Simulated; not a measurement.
# Ca_B (0) in a 54-atom cell of BP (F-43m)

Aim: the structure, spin and electronic states of Ca_B in BP (F-43m) with charge 0. The model is a cell of 54 host atoms with 1 B taken out and 1 Ca put in.

Method: plane-wave PAW DFT, r2SCAN; relaxation and single points of a defect supercell.

### Step 1. Set-up

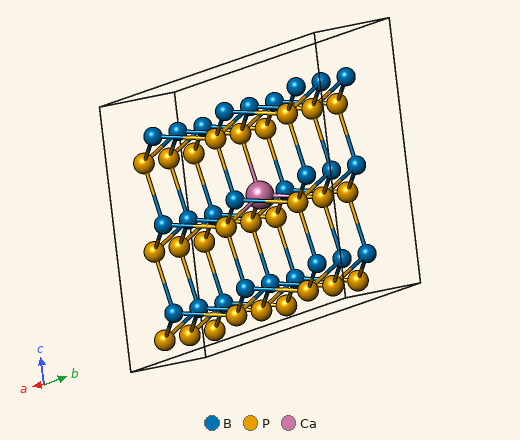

The starting structure, seen slightly off an axis (boron blue, phosphorus orange, calcium pink).

The cell holds 54 atoms: 26 B, 27 P and 1 Ca. Its edges and angles: a = 9.623 Å, b = 9.623 Å, c = 9.623 Å, α = 60.0°, β = 60.0°, γ = 60.0°. It derives from BP (space group F-43m). Nearest the centre at fractional (0.667, 0.333, 0.667): Ca47 at 0.00 Å, P22 at 1.96 Å, P40 at 1.96 Å, P24 at 1.96 Å, P28 at 1.96 Å, B41 at 3.21 Å, B35 at 3.21 Å, B29 at 3.21 Å.

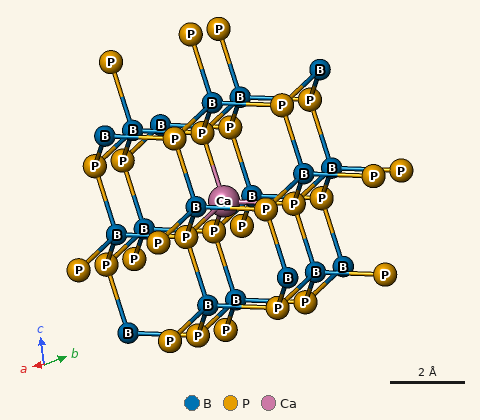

The atoms within 5 Å of the centre.

Known beforehand: the electronic dielectric constant, 9.31, and the static one, 9.42, computed on the host (DFPT, PBEsol, on the r2SCAN cell), and a cell off the functional's own equilibrium shifts the ionic part.

The cell's shortest repeat is 9.6 Å.

The total moment is held at 1 μB.

### Step 2. Geometry, r2SCAN

Each atom starts 0.05 Å or so off its site in a random direction: a symmetric start keeps its symmetry, and would miss off-centre moves and Jahn–Teller distortions. Forces are taken on a 2×2×2 shifted mesh. The electron count is odd, so at least one spin is unpaired; this run locks the moment at 1 μB.

Contents of q0_M1.relax/input.yaml:

```yaml
crystal:
  lattice:
    - [0.0, 6.80455623, 6.80455623]
    - [6.80455623, 0.0, 6.80455623]
    - [6.80455623, 6.80455623, 0.0]
  atoms:
    - { symbol: B, position: [0.0, 0.0, 0.0] }
    - { symbol: P, position: [0.25, 0.25, 0.25] }
    - { symbol: B, position: [0.0, 0.0, 0.33333333] }
    - { symbol: P, position: [0.25, 0.25, 0.58333333] }
    - { symbol: B, position: [0.0, 0.0, 0.66666667] }
    - { symbol: P, position: [0.25, 0.25, 0.91666667] }
    - { symbol: B, position: [0.0, 0.33333333, 0.0] }
    - { symbol: P, position: [0.25, 0.58333333, 0.25] }
    - { symbol: B, position: [0.0, 0.33333333, 0.33333333] }
    - { symbol: P, position: [0.25, 0.58333333, 0.58333333] }
    - { symbol: B, position: [0.0, 0.33333333, 0.66666667] }
    - { symbol: P, position: [0.25, 0.58333333, 0.91666667] }
    - { symbol: B, position: [0.0, 0.66666667, 0.0] }
    - { symbol: P, position: [0.25, 0.91666667, 0.25] }
    - { symbol: B, position: [0.0, 0.66666667, 0.33333333] }
    - { symbol: P, position: [0.25, 0.91666667, 0.58333333] }
    - { symbol: B, position: [0.0, 0.66666667, 0.66666667] }
    - { symbol: P, position: [0.25, 0.91666667, 0.91666667] }
    - { symbol: B, position: [0.33333333, 0.0, 0.0] }
    - { symbol: P, position: [0.58333333, 0.25, 0.25] }
    - { symbol: B, position: [0.33333333, 0.0, 0.33333333] }
    - { symbol: P, position: [0.58333333, 0.25, 0.58333333] }
    - { symbol: B, position: [0.33333333, 0.0, 0.66666667] }
    - { symbol: P, position: [0.58333333, 0.25, 0.91666667] }
    - { symbol: B, position: [0.33333333, 0.33333333, 0.0] }
    - { symbol: P, position: [0.58333333, 0.58333333, 0.25] }
    - { symbol: B, position: [0.33333333, 0.33333333, 0.33333333] }
    - { symbol: P, position: [0.58333333, 0.58333333, 0.58333333] }
    - { symbol: B, position: [0.33333333, 0.33333333, 0.66666667] }
    - { symbol: P, position: [0.58333333, 0.58333333, 0.91666667] }
    - { symbol: B, position: [0.33333333, 0.66666667, 0.0] }
    - { symbol: P, position: [0.58333333, 0.91666667, 0.25] }
    - { symbol: B, position: [0.33333333, 0.66666667, 0.33333333] }
    - { symbol: P, position: [0.58333333, 0.91666667, 0.58333333] }
    - { symbol: B, position: [0.33333333, 0.66666667, 0.66666667] }
    - { symbol: P, position: [0.58333333, 0.91666667, 0.91666667] }
    - { symbol: B, position: [0.66666667, 0.0, 0.0] }
    - { symbol: P, position: [0.91666667, 0.25, 0.25] }
    - { symbol: B, position: [0.66666667, 0.0, 0.33333333] }
    - { symbol: P, position: [0.91666667, 0.25, 0.58333333] }
    - { symbol: B, position: [0.66666667, 0.0, 0.66666667] }
    - { symbol: P, position: [0.91666667, 0.25, 0.91666667] }
    - { symbol: B, position: [0.66666667, 0.33333333, 0.0] }
    - { symbol: P, position: [0.91666667, 0.58333333, 0.25] }
    - { symbol: B, position: [0.66666667, 0.33333333, 0.33333333] }
    - { symbol: P, position: [0.91666667, 0.58333333, 0.58333333] }
    - { symbol: Ca, position: [0.66666667, 0.33333333, 0.66666667] }
    - { symbol: P, position: [0.91666667, 0.58333333, 0.91666667] }
    - { symbol: B, position: [0.66666667, 0.66666667, 0.0] }
    - { symbol: P, position: [0.91666667, 0.91666667, 0.25] }
    - { symbol: B, position: [0.66666667, 0.66666667, 0.33333333] }
    - { symbol: P, position: [0.91666667, 0.91666667, 0.58333333] }
    - { symbol: B, position: [0.66666667, 0.66666667, 0.66666667] }
    - { symbol: P, position: [0.91666667, 0.91666667, 0.91666667] }
  host:
    repeats: [3, 3, 3]
    atoms:
      - { symbol: B, position: [0.0, 0.0, 0.0] }
      - { symbol: P, position: [0.75, 0.75, 0.75] }
basis:
  ecutwfc: 500
  xc_grid: 2
hamiltonian:
  xc: r2scan
  pseudopotentials: { kind: paw, paw: { folder: soft_1 } }
kpoints:
  mp_grid: { grid: [2, 2, 2], shift: [0.5, 0.5, 0.5] }
magnetization:
  spin_polarized: true
  initial_magnetization: 1
  spin_locking: { lock_magnetization: hard }
scf:
  occupations: { method: fixed }
  max_iter: 100
output:
  forces: true
  charged_corrections:
    epsilon: 9.31
    static_epsilon: 9.42
    defect_position: [0.666667, 0.333333, 0.666667]
relax:
  f_tol: 0.02
  max_steps: 80
  random_displacement: { amplitude: 0.05, seed: 8348 }
checkpoint:
  write: "../q0_M1.relax.run"
  compress: false
  write_wavefunctions: true
  write_every: 100000
```

On the command line:

```console
> dft run input.yaml --threads 4 --pin off --max-ram 7536MiB --backend cpu --events-out ev --progress --plain --runs-dir out
```

Numbers of over 12 decimals in the logs are rounded to 6 here.

Output:

```text
[... repeated set-up lines and file paths are left out, and long positions are rounded to six places ...]
Warning: This run holds its total moment fixed (magnetization.spin_locking.lock_magnetization: hard) and mixes its density by anderson or broyden (scf.mixing.algorithm, typed or taken by auto). [...]
Engine: dft, aarch64-unknown-linux-gnu
Pseudopotentials: kind: paw
Pseudopotential: B, paw, valence charge 3, recommended cutoff 500 eV (meta_gga), soft_1/B.paw
Pseudopotential: P, paw, valence charge 5, recommended cutoff 500 eV (meta_gga), soft_1/P.paw
Pseudopotential: Ca, paw, valence charge 10, recommended cutoff 500 eV (meta_gga), soft_1/Ca.paw
Functional definition: r2SCAN
  parameter k0 = 0.174
  parameter k1 = 0.065
  parameter a1 = 4.9479
  exchange = r2scan_x(k0 = k0, k1 = k1, a1 = a1)
  correlation = r2scan_c
Crystal: 54 atoms, lattice volume = 630.129 Å³
Basis set: ecut = 500 eV, 16049 PW (Γ), exchange–correlation on 144×144×144 points (8 copies of the dense FFT grid, shifted against one another)
Bands: 166, of which v1, the nominal top of the filled ones, is band 112 counted from 1 (111 counted from 0)
Symmetry: 1 space group operations
k-points: 4 of 8 (time reversal used)
Non-local potential: B, projectors of the file, l = 0: 2, l = 1: 2, l = 2: 1
Non-local potential: P, projectors of the file, l = 0: 2, l = 1: 2, l = 2: 1
Non-local potential: Ca, projectors of the file, l = 0: 3, l = 1: 2, l = 2: 2
PAW form: soft (Blöchl's): semilocal exchange-correlation on the pseudo side does not see the compensation charge
PAW frozen core: B, regenerated for the run's functional (the file was generated under x = pbe(κ = 0.804, μ = 0.219515), c = pbe(β = 0.066725))
PAW frozen core: P, regenerated for the run's functional (the file was generated under x = pbe(κ = 0.804, μ = 0.219515), c = pbe(β = 0.066725))
PAW frozen core: Ca, regenerated for the run's functional (the file was generated under x = pbe(κ = 0.804, μ = 0.219515), c = pbe(β = 0.066725))
PAW one-centre angular grid: B, 302 points (default); XC on 223 of its mesh's 2233 points in the sphere
PAW one-centre angular grid: P, 302 points (default); XC on 160 Gauss nodes
PAW one-centre angular grid: Ca, 302 points (default); XC on 160 Gauss nodes
Initial density: superposition of atomic densities (chi_scale 0.1, normalization cell, long waves kept (reshape's long-wave potential 0.13 eV rms))
Starting moments: Σ|m| = 1 μB on 54 of 54 sites
Initial wavefunctions: pseudopotential atomic-orbital guess
Functional: x = r2scan, c = r2scan; τ floored in thin density (d = 2e-4 eV/Å³)
SCF iter   1: F=—  HF=-26421.748556 eV  |F-HF|=—  |Δ(HF+E_count)|=         —  Δρ=5.58e-2 (↑5.58e-2 ↓5.37e-2)  dr2=2.20e2  dr2_τ=2.29e0  dr2_m=1.44e-2  M=1.000 μB ∫|m|=1.000 μB  β_m=1.20  ethr=3.10e-3  ⟨swp⟩=6.5  Hψ=5986  notcnv=0  defer=416
preconditioner: auto → Resta (q_TF=auto, 2.295 Å⁻¹)  ε∞=4.6  [insulator: Δε(μ)=0.036 eV  Ē_g=11.434 eV  n_scr=136 (ndim 8)  ℏωp=21.7 eV  f_vac=0.000  ε∞_Penn≈4.6]
spin=Collinear: Resta preconditioning applied to the charge; magnetization (m = ρ↑ − ρ↓) channel mixes plain (no charge-response kernel on spin).
SCF iter   2: F=—  HF=-26398.788881 eV  |F-HF|=—  |Δ(HF+E_count)|=    2.30e1  Δρ=3.04e-2 (↑3.04e-2 ↓3.01e-2)  dr2=2.31e1  dr2_τ=7.66e-1  dr2_m=3.03e-2  M=1.000 μB ∫|m|=1.047 μB  β_m=1.20  ethr=3.10e-3  ⟨swp⟩=5.9  Hψ=2978  notcnv=0  defer=416  κ⁻¹=1.0e0(r=1)
SCF iter   3: F=—  HF=-26397.790108 eV  |F-HF|=—  |Δ(HF+E_count)|=   9.99e-1  Δρ=2.13e-2 (↑2.12e-2 ↓2.13e-2)  dr2=1.11e1  dr2_τ=2.98e-2  dr2_m=2.10e-3  M=1.000 μB ∫|m|=1.078 μB  β_m=1.20  ethr=3.10e-3  ⟨swp⟩=3.2  Hψ=2238  notcnv=0  defer=415  κ⁻¹=1.8e-2(r=2)
SCF iter   4: F=—  HF=-26396.377765 eV  |F-HF|=—  |Δ(HF+E_count)|=    1.41e0  Δρ=7.20e-3 (↑7.16e-3 ↓7.20e-3)  dr2=1.25e0  dr2_τ=4.69e-3  dr2_m=2.19e-3  M=1.000 μB ∫|m|=1.155 μB  β_m=1.20  ethr=3.10e-3  ⟨swp⟩=3.1  Hψ=1846  notcnv=0  defer=415  κ⁻¹=3.1e-3(r=3)
SCF iter   5: F=—  HF=-26396.374344 eV  |F-HF|=—  |Δ(HF+E_count)|=   3.42e-3  Δρ=3.41e-3 (↑3.41e-3 ↓3.39e-3)  dr2=3.24e-1  dr2_τ=7.78e-4  dr2_m=5.93e-4  M=1.000 μB ∫|m|=1.122 μB  β_m=1.20  ethr=5.62e-4  ⟨swp⟩=3.1  Hψ=1767  notcnv=0  defer=420  κ⁻¹=4.1e-4(r=4)
SCF iter   6: F=—  HF=-26396.364877 eV  |F-HF|=—  |Δ(HF+E_count)|=   9.47e-3  Δρ=9.42e-4 (↑9.42e-4 ↓8.93e-4)  dr2=1.96e-2  dr2_τ=2.76e-4  dr2_m=5.20e-4  M=1.000 μB ∫|m|=1.083 μB  β_m=1.20  ethr=1.45e-4  ⟨swp⟩=3.2  Hψ=1875  notcnv=0  defer=420  κ⁻¹=4.3e-5(r=5)
SCF iter   7: F=—  HF=-26396.369502 eV  |F-HF|=—  |Δ(HF+E_count)|=   4.63e-3  Δρ=5.97e-4 (↑5.97e-4 ↓5.71e-4)  dr2=4.68e-3  dr2_τ=1.18e-4  dr2_m=1.10e-4  M=1.000 μB ∫|m|=1.095 μB  β_m=1.20  ethr=8.78e-6  ⟨swp⟩=3.1  Hψ=1679  notcnv=0  defer=420  κ⁻¹=1.6e-5(r=6)
SCF iter   8: F=—  HF=-26396.371039 eV  |F-HF|=—  |Δ(HF+E_count)|=   1.54e-3  Δρ=3.58e-4 (↑3.56e-4 ↓3.58e-4)  dr2=1.86e-3  dr2_τ=4.52e-5  dr2_m=1.49e-5  M=1.000 μB ∫|m|=1.098 μB  β_m=1.20  ethr=2.10e-6  ⟨swp⟩=2.0  Hψ=2042  notcnv=0  defer=420  κ⁻¹=2.6e-6(r=7)
SCF iter   9: F=—  HF=-26396.371884 eV  |F-HF|=—  |Δ(HF+E_count)|=   8.45e-4  Δρ=1.43e-4 (↑1.34e-4 ↓1.43e-4)  dr2=2.61e-4  dr2_τ=6.18e-6  dr2_m=9.44e-6  M=1.000 μB ∫|m|=1.099 μB  β_m=1.20  ethr=8.34e-7  ⟨swp⟩=2.9  Hψ=1883  notcnv=0  defer=420  κ⁻¹=5.4e-7(r=8)
[...]
relax step   8: F+E_penalty+E_count = -26409.41883373 eV  Δ(F+E_penalty+E_count) = -6.898e-2 eV  max|allowed force component| = 3.290e-1 eV/Å  Δτ_max = 0.2000 Å  (9 SCF iters, dr2 threshold 4.10e-5 eV, accepted)
relax step   9: F+E_penalty+E_count = -26409.42352300 eV  Δ(F+E_penalty+E_count) = -4.689e-3 eV  max|allowed force component| = 2.720e-1 eV/Å  Δτ_max = 0.0468 Å  (7 SCF iters, dr2 threshold 3.54e-5 eV, accepted)
relax step  10: F+E_penalty+E_count = -26409.43020376 eV  Δ(F+E_penalty+E_count) = -6.681e-3 eV  max|allowed force component| = 3.759e-2 eV/Å  Δτ_max = 0.0313 Å  (6 SCF iters, dr2 threshold 5.06e-5 eV, accepted)
relax step  11: F+E_penalty+E_count = -26409.43020434 eV  Δ(F+E_penalty+E_count) = -5.801e-7 eV  max|allowed force component| = 3.782e-2 eV/Å  Δτ_max = 0.0000 Å  (6 SCF iters, accepted)
[...]
relax step  12: F+E_penalty+E_count = -26409.43034619 eV  Δ(F+E_penalty+E_count) = -1.418e-4 eV  max|allowed force component| = 1.947e-2 eV/Å  Δτ_max = 0.0186 Å  (10 SCF iters, accepted)
NSCF: frozen V_eff on 4 k-points
the band table was solved once a step of the walk had ended and its energy, with any forces and stress, was formed, with the checks that follow a solve (7914 applications of the Hamiltonian). They found nothing against the state; [...]
iter 1 solved again at ethr=1.15e-12 eV; its pass at ethr=3.10e-3 eV (dr2=2.56e-9 eV) is discarded
SCF iter   1: F=—  HF=-26409.430346 eV  |F-HF|=—  |Δ(HF+E_count)|=         —  Δρ=4.44e-7 (↑4.42e-7 ↓4.44e-7)  dr2=2.56e-9  dr2_τ=4.39e-11  dr2_m=1.20e-10  M=1.000 μB ∫|m|=1.144 μB  β_m=1.20  ethr=1.15e-12  ⟨swp⟩=3.0  Hψ=4805  notcnv=0
SCF iter   2: F=-26409.430346 eV  HF=-26409.430346 eV  |F-HF|=1.02e-9  |Δ(HF+E_count)|=   1.34e-9  Δρ=3.15e-7 (↑3.15e-7 ↓3.13e-7)  dr2=1.39e-9  dr2_τ=1.82e-11  dr2_m=9.19e-12  M=1.000 μB ∫|m|=1.144 μB  ethr=1.15e-12  ⟨swp⟩=3.0  Hψ=2273  notcnv=0
SCF 13 converged in 2 iterations: F = -26409.430346 eV  dr2 = 1.39e-9
NSCF: frozen V_eff on 4 k-points
the band table was solved once a step of the walk had ended and its energy, with any forces and stress, was formed, with the checks that follow a solve (4939 applications of the Hamiltonian). They found nothing against the state; [...]
SCF converged after 2 iterations
Stability not checked: this state was not tested for a lower state beside it, because the mixer in use, unlike msr1, does not test its closes by its own steps (another_mixer; see scf.mixing.algorithm and scf.lower_state_search)
Magnetization: 1.0000 μB (112.0000 up, 111.0000 down)
Absolute magnetization: 1.1491 μB (∫|ρ↑−ρ↓|, with the PAW one-centre terms)
Spin contamination: 0.0083 ħ² per cell (⟨S²⟩ above its minimum at these occupations)
Per-site moments (μB) at R_I (Å): [(0.00134466, 0.809269), (0.00780317, 0.792215), (0.00156554, 0.809301), [... 51 left out ...]
Free energy (F): -26409.430346 eV
Harris-Foulkes:  -26409.430346 eV  (|F-HF|=1.02e-9)
Internal energy: -26409.430346 eV  (E = F + TS)
E sigma→0 (E₀):  -26409.430346 eV
Fermi energy:    9.969355 (↑ 9.969355, ↓ 9.928175) eV
--- Per-component energies (eV) ---
  E_band       = 445.581016
  E_kinetic    = 3497.411338
  E_local      = -2339.815076  (includes V_loc(G=0)·N_el)
  E_nonlocal   = 1136.231513
  E_hartree    = 725.247985
  E_xc         = -2846.370821
  E_vxc        = -3096.468061  (∫ρ·V_xc dr)
  E_paw        = -18225.426939  (= ΣΔE_a)
  E_vpaw       = -345.293913  (= ΣTr[D̂ρ^β])
  E_aug_tail   = 0.000003  (compensation charges beyond the density's cutoff)
  E_vtau       = 143.019228  (kinetic-family band-sum trace: ∫τ·v_τ [+ j·A + Jᵃ·Aᵃ] dr)
  E_ewald      = -8353.555445
  E_core_change = -3.152904  (= ΣΔE_core)
  E_smearing   = -0.000000  (= −TS)
  E_closure    = -0.000000  (closes the sum)
  Σ components = -26409.430346   (vs F -26409.430346, Δ=0.00e0)
--- Forces (eV/Å), atoms counted from 1 ---
  atom   1  B      0.00163203     0.00282660     0.00219129
  atom   2  P      0.00942993    -0.00147447    -0.00711251
  [... 19 atoms left out ...]
  atom  22  P     -0.01560152    -0.01335919    -0.00567463
  [... 1 atom left out ...]
  atom  24  P     -0.00696913    -0.00117595     0.01935788
  atom  25  B      0.00375484    -0.00264865    -0.00203902
  [... 2 atoms left out ...]
  atom  28  P      0.00192088    -0.00201868     0.00174935
  atom  29  B     -0.00176314    -0.01095348    -0.01209452
  [... 5 atoms left out ...]
  atom  35  B      0.00467213    -0.00264491     0.00246367
  [... 4 atoms left out ...]
  atom  40  P     -0.00235486    -0.00380418     0.00236438
  atom  41  B     -0.00749373    -0.00376766    -0.00778138
  [... 3 atoms left out ...]
  atom  45  B     -0.00501984    -0.00362715    -0.00171356
  [... 1 atom left out ...]
  atom  47  Ca     0.00682787    -0.00245446    -0.01005058
  [... 7 atoms left out ...]
  max |Σ_I F_I| component: 6.16e-3 eV/Å
--- Band table (eV; the first three rows and the last of 8) ---
  k-point 0 ↑: bands = ["-31.4177", "-12.0836", "-11.7646", "-11.7547", [... 158 left out ...] "16.0853", "16.1928", "16.2614", "16.4653"]
  k-point 1 ↑: bands = ["-31.4177", "-12.0837", "-11.7647", "-11.7547", [... 158 left out ...] "15.7807", "15.8385", "15.9415", "15.9739"]
  [... further k-points left out ...]
--- Relaxed structure (12 steps of the walk, 12 accepted, 0 SCFs on fresh bases) ---
  F+E_penalty+E_count = -26409.43034619 eV   max|allowed force component| = 1.947e-2 eV/Å
  atoms:
    - { symbol: B, position: [0.001849, 0.002894, -0.001899] }
    - { symbol: P, position: [0.245373, 0.253038, 0.252082] }
    [... 19 atoms left out ...]
    - { symbol: P, position: [0.556060, 0.223250, 0.533648] }
    [... 1 atom left out ...]
    - { symbol: P, position: [0.559169, 0.226434, 1.011780] }
    - { symbol: B, position: [0.329568, 0.336961, 0.004695] }
    [... 2 atoms left out ...]
    - { symbol: P, position: [0.581775, 0.593412, 0.578727] }
    - { symbol: B, position: [0.328596, 0.336854, 0.661629] }
    [... 5 atoms left out ...]
    - { symbol: B, position: [0.335157, 0.671235, 0.663185] }
    [... 4 atoms left out ...]
    - { symbol: P, position: [0.927110, 0.249082, 0.578245] }
    - { symbol: B, position: [0.669587, -0.004449, 0.661608] }
    [... 3 atoms left out ...]
    - { symbol: B, position: [0.676628, 0.343742, 0.318252] }
    [... 1 atom left out ...]
    - { symbol: Ca, position: [0.610912, 0.276012, 0.719719] }
    [... 7 atoms left out ...]
```

Wall time 15 min (4 threads of Arm Neoverse V1, shared host); peak memory 3.6 GiB.

Step by step:

```csv
step,energy less that of the first step (eV),largest force component (eV/Å)
1,0.0000,8.6750
2,-7.7292,5.2371
3,-11.2219,2.1463
4,-12.2629,0.8820
5,-12.4966,0.6641
6,-12.7923,0.6195
7,-12.9778,0.3542
8,-13.0468,0.3290
9,-13.0514,0.2720
10,-13.0581,0.0376
11,-13.0581,0.0378
12,-13.0583,0.0195
```

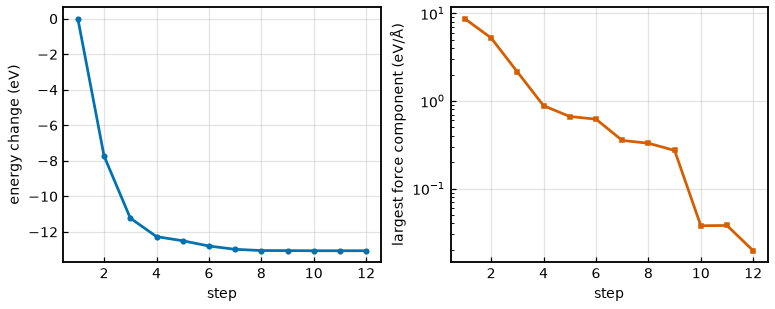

Energy and largest force along the relaxation.

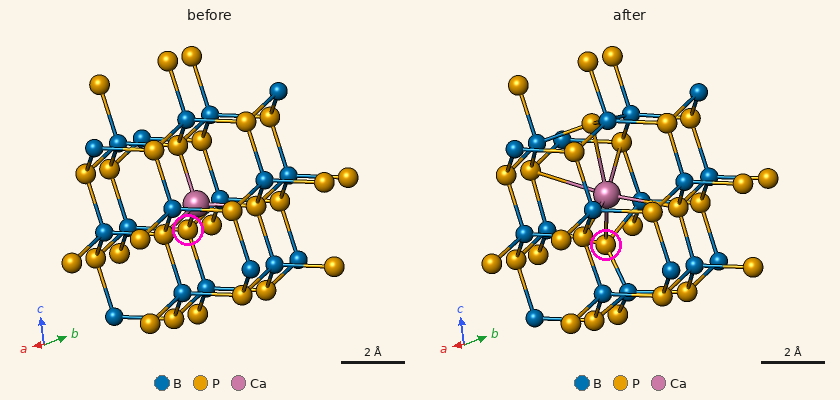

Before and after: the atoms that start within 5 Å of the centre. P22, which moves most, is ringed if it is among them.

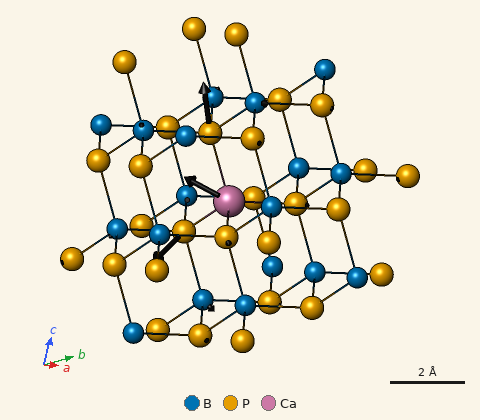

Displacements in the relaxation from the typed sites near the centre, exaggerated, the mean shift taken out; the longest in the cell stands for 0.82 Å.

The atoms that moved most (Å, from the sites as typed, ahead of the random displacement, the mean shift of all atoms taken out):

```csv
atom,dx,dy,dz,length
P22,-0.519,-0.520,-0.369,0.822
Ca47,-0.028,-0.015,-0.771,0.772
P24,0.487,0.487,-0.326,0.762
B43,0.043,0.043,0.131,0.144
B45,-0.031,-0.031,0.137,0.144
P40,-0.040,0.040,0.063,0.085
P28,0.038,-0.038,0.057,0.078
B41,-0.064,-0.011,-0.012,0.066
```

The largest force component ends at 0.0195 eV/Å, within the tolerance of 0.02 eV/Å. The energy fell by 13.06 eV, counted from the randomly displaced start.

Neighbours of Ca47 at the end:

```csv
atom,distance (Å)
P22,2.422
P24,2.423
P40,2.569
P28,2.575
B41,2.754
B29,2.763
B37,2.781
B25,2.791
```

Among the atoms that came to bonding distance: P22–P20 2.49 Å (from 3.21).

(Continued in part 2 of 2.)

[Logs are printed without paths, hosts, clocks, repeated set-up lines and the standing remarks that a program may print on its own settings, such as how far it seeks lower states.]

[Hosts, paths, dates, database ids (printed as entryN), source tags and the programs' standing remarks are cut or masked in the printed files.]

[A defect's name tells the site on which it was built; relaxed atoms can leave that site.]

[For some hosts the program warned that the k-mesh of the response run may be too coarse for force constants and the static dielectric constant; such warnings are not shown here.]
